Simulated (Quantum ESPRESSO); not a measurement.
# Zone-centre vibrations of ZrO₂

ZrO₂ in the cubic space group Fm3̄m, with a = 5.023 Å. The modes were computed with LDA in Quantum ESPRESSO (a plane-wave cutoff of 816 eV and 8 × 8 × 8 k-points), at the computed lattice constants. Each line is drawn with a width of 6 cm⁻¹, chosen for the plot; the lines are those of transverse modes, and the longitudinal ones of polar modes lie higher.

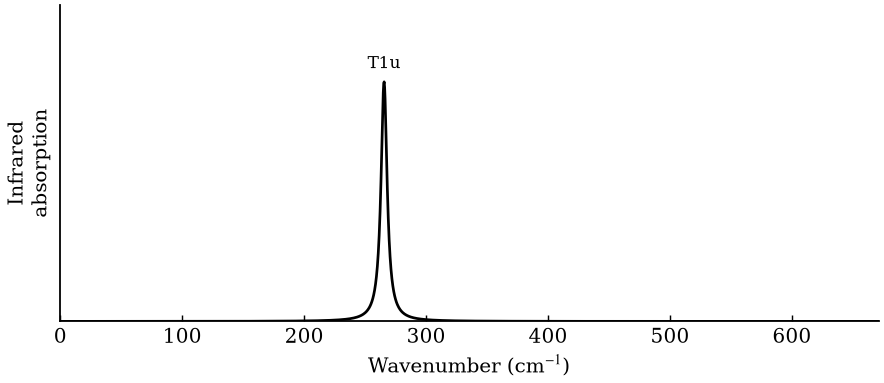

Of the 9 modes at the zone centre three are acoustic. The other 6 lie at two frequencies. Only the T1u mode at 265.5 cm⁻¹ shows in the infrared spectrum.

Pure ZrO₂ takes this form only at high temperature.

Wall times in the study that this comes from, which may hold more runs than are used here (LDA, ZrO2, 3 atoms, k-mesh 8×8×8, cutoff 60 Ry), on shared hosts:

| program | run | hardware | wall time |
| --- | --- | --- | --- |
| Quantum ESPRESSO's pw.x | SCF | 4 MPI ranks of Arm Neoverse V2 | 7.8 s |
| Quantum ESPRESSO's ph.x | phonons by linear response | 4 MPI ranks of Arm Neoverse V2 | 2.1 min |
| Quantum ESPRESSO's dynmat.x | zone-centre modes, IR and Raman | 1 thread of Arm Neoverse V2 | 0.45 s |

Each time is that of one step. Some steps read the files of earlier runs, which need not all be listed here.

[This study's Quantum ESPRESSO runs used version 7.5.]
